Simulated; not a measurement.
**Quasiparticle gap of Ga2O3 (C2/m)**

Wanted: the fundamental gap of Ga2O3 (C2/m) with a many-body correction, and what it costs.

Main program and level: unnamed code; HSE06, then G0W0 on it, plane waves, PAW.

**What was measured.**

- Gap 5.04 eV: direct optical gap from Tauc plot; UV-vis transmittance; 300 K; film (two-step MBE film, (-201) oriented) on c-sapphire (“Structural and surface characterizations of 2D β-In2Se3/3D β-Ga2O3 heterostructures grown on c-Sapphire substrates by molecular beam epitaxy”, 2024, pmc:10907755).

- Gap 4.88 eV: optical direct gap from Tauc plot; optical transmission, Tauc plot; film (as-deposited 50 nm PLD film, (-201) oriented) on c-plane sapphire (“beta-phase (AlxGa1-x)2O3 thin film with Al composition more than 70%”, 2020, arxiv:2005.05799).

- Gap 4.5 eV: optical absorption edge from ellipsometry; spectroscopic ellipsometry; film (oxidised 75 nm GaSe layer, annealed at 800 C in oxygen) on Al2O3 (“Thin Ga2O3 Layers by Thermal Oxidation of van der Waals GaSe Nanostructures for Ultraviolet Photon Sensing”, 2024, pmc:11320379).

- Gap 4.98 eV: direct optical gap from Tauc plot, film annealed at 900 C; UV-Vis transmission and reflection, Tauc plot; film (80 nm PE-ALD film on sapphire, annealed in O2 at 900 C for 15 min) on sapphire (“Investigation of Ga2O3-Based Deep Ultraviolet Photodetectors Using Plasma-Enhanced Atomic Layer Deposition System”, 2020, pmc:7662978).

- Gap 4.6 eV: optical gap, direct-transition analysis, x = 0.0; diffuse reflectance, Tauc plot; 300 K; powder (solid-state synthesised powder, 1400 C in air) (“Photoelectric Studies as the Key to Understanding the Nonradiative Processes in Chromium Activated NIR Materials”, 2024, pmc:11328124).

This is a selection; 6 further reports are not listed.

Most raw output is cut from this account.

In doubt: masses and optical values from hybrid runs of this build are listed as unsure (step 3), which bears on the screening that GW takes from such a start.

### Step 1. Set-up

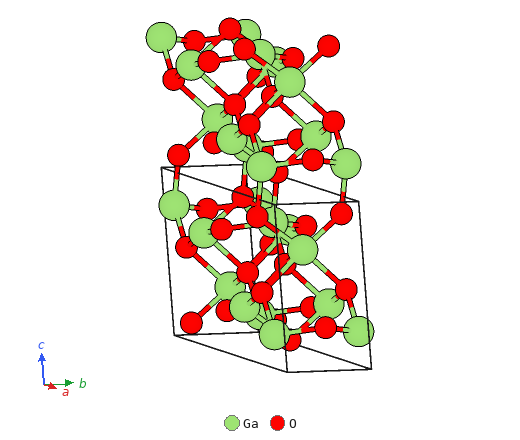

Start, viewed slightly off an axis; gallium green, oxygen red. 1×1×2 cells are drawn. This picture shows the conventional cell, with its axes. Some periodic images of atoms are drawn too.

Coordinates:

```cif
data_structure
_symmetry_space_group_name_H-M 'P 1'
_symmetry_Int_Tables_number 1
_cell_length_a 6.2930
_cell_length_b 6.2930
_cell_length_c 5.7981
_cell_angle_alpha 103.414
_cell_angle_beta 103.414
_cell_angle_gamma 27.928
_cell_volume 104.42
loop_
_atom_site_label
_atom_site_type_symbol
_atom_site_fract_x
_atom_site_fract_y
_atom_site_fract_z
_atom_site_occupancy
Ga1 Ga 0.09050 0.09050 0.79460 1
Ga2 Ga 0.90950 0.90950 0.20540 1
Ga3 Ga 0.65866 0.65866 0.31402 1
Ga4 Ga 0.34134 0.34134 0.68598 1
O5 O 0.16450 0.16450 0.10980 1
O6 O 0.83550 0.83550 0.89020 1
O7 O 0.17330 0.17330 0.56320 1
O8 O 0.82670 0.82670 0.43680 1
O9 O 0.49590 0.49590 0.25660 1
O10 O 0.50410 0.50410 0.74340 1
```

The cell and positions come from the Crystallography Open Database and are kept as given unless a step says otherwise. The default PAW set here is soft_2. Its files were made with PBE.

### Step 2. HSE06 levels on the mesh and at the corners of the zone

The screened hybrid is the usual rung above semilocal functionals: a quarter of exact exchange, cut off beyond a few ångström.

This step: DFT, HSE06, plane waves, PAW.

input.yaml

```yaml
crystal:
  lattice:
    - [6.107, -1.51855, 0.0]
    - [6.107, 1.51855, 0.0]
    - [-1.3859888959, 0.0, 5.630008738]
  atoms:
    - { symbol: Ga, position: [0.0905, 0.0905, 0.7946] }
    - { symbol: Ga, position: [0.9095, 0.9095, 0.2054] }
    - { symbol: Ga, position: [0.65866, 0.65866, 0.31402] }
    - { symbol: Ga, position: [0.34134, 0.34134, 0.68598] }
    - { symbol: O, position: [0.1645, 0.1645, 0.1098] }
    - { symbol: O, position: [0.8355, 0.8355, 0.8902] }
    - { symbol: O, position: [0.1733, 0.1733, 0.5632] }
    - { symbol: O, position: [0.8267, 0.8267, 0.4368] }
    - { symbol: O, position: [0.4959, 0.4959, 0.2566] }
    - { symbol: O, position: [0.5041, 0.5041, 0.7434] }
kpoints:
  mp_grid: { grid: [6, 6, 4] }
  band_path:
    path:
      - [0.0, 0.0, 0.0]
      - [-0.2663944, 0.2663944, 0.0]
      - [-0.7336056, -0.2663944, 0.0]
      - [-0.5, -0.5, 0.0]
      - [-0.5, -0.5, 0.5]
      - [-0.74186107, -0.25813893, 0.5]
      - [-0.25813893, 0.25813893, 0.5]
      - [0.0, 0.0, 0.5]
      - [-0.548372214, -0.451627786, 0.5]
    npoints: 1
hamiltonian:
  xc: hse06
scf:
  occupations: { method: fixed }
  n_extra_bands: 7
output:
  eigenvalues: true
```

The run is started by

```console
> dft run input.yaml --threads 3 --pin off --max-ram 92160MiB --backend cuda --events-out ev --progress --plain --runs-dir out --devices 1 --max-vram 13GiB  # rebuilt from the run's record
```

The job ended after 57 s (1 × NVIDIA H100 80GB HBM3 (shared by 6 runs) with 3 threads of AMD EPYC 7R13 (Zen 3), shared host; peak memory 2.5 GiB; 2.1 min of CPU time).

Numbers from this step:

- gap: 4.243 eV
- valence top at: k = (-0.548, -0.452, 0.500)
- conduction bottom at: Γ
- least direct gap: 4.260 eV
- exact-exchange fraction: 0.25

The gap is indirect, with the least direct gap 0.017 eV higher.

### Step 3. The quasiparticle correction

Now the one-shot GW correction: screening in the RPA, then the self-energy of the levels asked for.

This step: G0W0 on HSE06, plane waves, PAW.

input.yaml, the sections that differ from step 2:

```yaml
kpoints:
  mp_grid: { grid: [6, 6, 4] }
scf:
  occupations: { method: fixed }
gw:
  n_empty_bands: 572
  ecut_chi: 180.0
  qp_bands: [v3, c3]
  qp_kpoints: band_edges
  screening: { model: contour_deformation }
# crystal, hamiltonian: as in step 2
# output: removed
```

The job ended after 12 min (1 × NVIDIA H100 80GB HBM3 (shared by 6 runs) with 3 threads; peak memory 5.7 GiB; 19 min of CPU time).

Numbers from this step:

| Quantity | Value |
| --- | --- |
| bands summed | 616 |
| RPA ε∞ on this mesh (eigenvalues) | 3.102, 3.182, 3.225 |
| plane waves in the screening matrix | 577 |
| q-points in the mesh | 144 |
| G0W0 gap on the mesh | 5.194 eV |
| k of the valence top | 0, 0, 0 |
| k of the conduction bottom | 0, 0, 0 |
| starting gap on the mesh | 4.260 eV |
| Z at the valence top | 0.8026 |
| Z at the conduction bottom | 0.8581 |
| least direct G0W0 gap on the computed points | 5.194 eV |

The gap on the mesh goes from 4.26 eV to 5.19 eV, a correction of +0.93 eV. Between the two edge states, bare exchange in place of the xc potential would open the gap by 8.65 eV, and correlation takes back 7.71 eV.

Limits: finite bands, cutoff and mesh; no spin-orbit coupling. v1 is the top filled band, c1 the lowest empty one. The levels before and after the correction (eV, zero at the valence-band top of each column):

```
       conduction bottom  valence top
HSE06               4.26         0.00
 G0W0               5.19         0.00
```

```
       level  occupation  energy (eV)
HSE06   Γ v3           2       -0.459
HSE06   Γ v2           2       -0.236
HSE06   Γ v1           2        0.000
HSE06   Γ c1           0        4.260
HSE06   Γ c2           0        7.763
HSE06   Γ c3           0        8.691
 G0W0   Γ v3           2       -0.483
 G0W0   Γ v2           2       -0.240
 G0W0   Γ v1           2        0.000
 G0W0   Γ c1           0        5.194
 G0W0   Γ c2           0        8.824
 G0W0   Γ c3           0        9.598
```

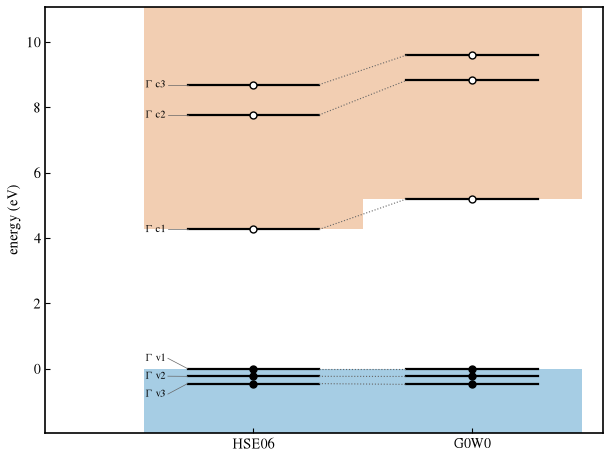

Levels before and after the correction. Shaded: valence and conduction bands. Filled marks are occupied levels, open marks empty ones.

Mean over the mesh in bins of 0.25 1/Å. Static inverse dielectric function, diagonal against length of q+G:

```
length of q+G (Å⁻¹)  static inverse dielectric function, diagonal
               0.31                                         0.333
               0.77                                         0.400
               1.26                                         0.497
               1.76                                         0.596
               2.25                                         0.684
               2.76                                         0.761
               3.26                                         0.819
               3.75                                         0.861
               4.25                                         0.894
               4.75                                         0.919
               5.25                                         0.940
               5.75                                         0.956
               6.25                                         0.969
               6.75                                         0.978
```

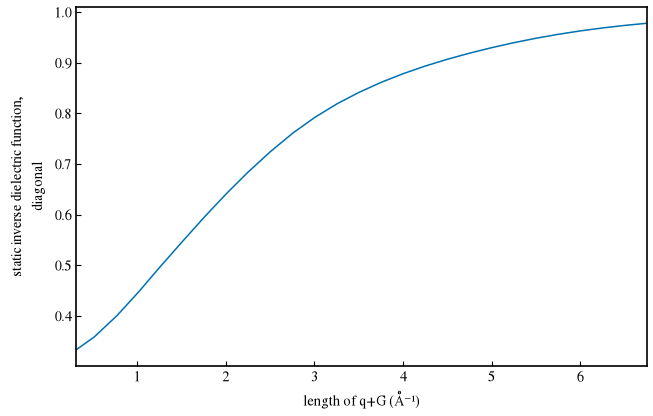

Static inverse dielectric function, diagonal against length of q+G.

The parts of the quasiparticle energy at the two band edges (eV; QP = start + Σx + Σc − Vxc):

```
 run               edge  start      Σx     Σc     Vxc     Z     QP
G0W0        valence top   6.91  -27.71   4.12  -23.25  0.80   6.58
G0W0  conduction bottom  11.17  -11.57  -3.59  -15.76  0.86  11.77
```

For a hybrid start, Vxc holds its share of exact exchange.

The mesh misses an edge: the HSE06 gap is 4.26 eV on it and 4.24 eV over the chosen points and its own mesh together. Taking the shift of +0.93 eV as rigid gives 5.18 eV for the zone.

### Step 4. Results

| Property | Result |
| --- | --- |
| HSE06 gap | 4.24 eV, indirect (only 17 meV under the direct gap) |
| G0W0 gap on the mesh | 5.19 eV, from k = Γ to k = Γ |
| G0W0 gap over the zone (rigid shift) | 5.18 eV |
| GW settings | 6×6×4 mesh, 572 empty bands, screening to 180 eV |
| known limits | not at the basis limit; no spin-orbit coupling |

**Reading.** The correction moves the gap on the mesh from 4.26 eV to 5.19 eV (+0.93 eV): the valence edge shifts by −0.33 eV and the conduction edge by +0.60 eV on the run's own scale. Z is 0.80 and 0.86 at the edges, as usual for well-defined quasiparticles. The GW step took 12 min, about 12 times the 57 s of the HSE06 step. Bands and cutoff are finite, so the gap is not at the basis limit. The miss can reach some tenths of an eV and take either sign; the mesh is an error of its own. Against experiment, by G0W0@HSE06: the direct gap of 5.19 eV lies +0.15 eV from the measured 5.04 eV (direct, 300 K, on c-sapphire, 2024); the direct gap of 5.19 eV lies +0.31 eV from the measured 4.88 eV (direct, on c-plane sapphire, 2020); the gap of 5.18 eV lies +0.68 eV from the measured 4.5 eV (optical, on Al2O3, 2024); the direct gap of 5.19 eV lies +0.21 eV from the measured 4.98 eV (direct, on sapphire, 2020); the direct gap of 5.19 eV lies +0.59 eV from the measured 4.6 eV (direct, 300 K, 2024). An exciton line or allowed optical edge lies below the quasiparticle gap by the binding energy; a forbidden edge can push the onset above it. The calculation has static nuclei and no excitons; a measured gap holds zero-point and thermal motion, which mostly lowers it. The many-body steps are scalar-relativistic: spin-orbit coupling is not in them.

[Paths, hosts, dates, memory and timing lines, banners, echoed tables and standing remarks are left out of the program output.]

[Logs are printed without paths, hosts, clocks, repeated set-up lines and the standing remarks that a program may print on its own settings, such as how far it seeks lower states.]

[Runs of the session that timed out or met a known fault of the program may be left out.]

[Cells called generated may have been cut or substituted from an entry of the Crystallography Open Database or the Materials Project.]

[Hosts, paths, dates, database ids (printed as entryN), source tags and the programs' standing remarks are cut or masked in the printed files.]
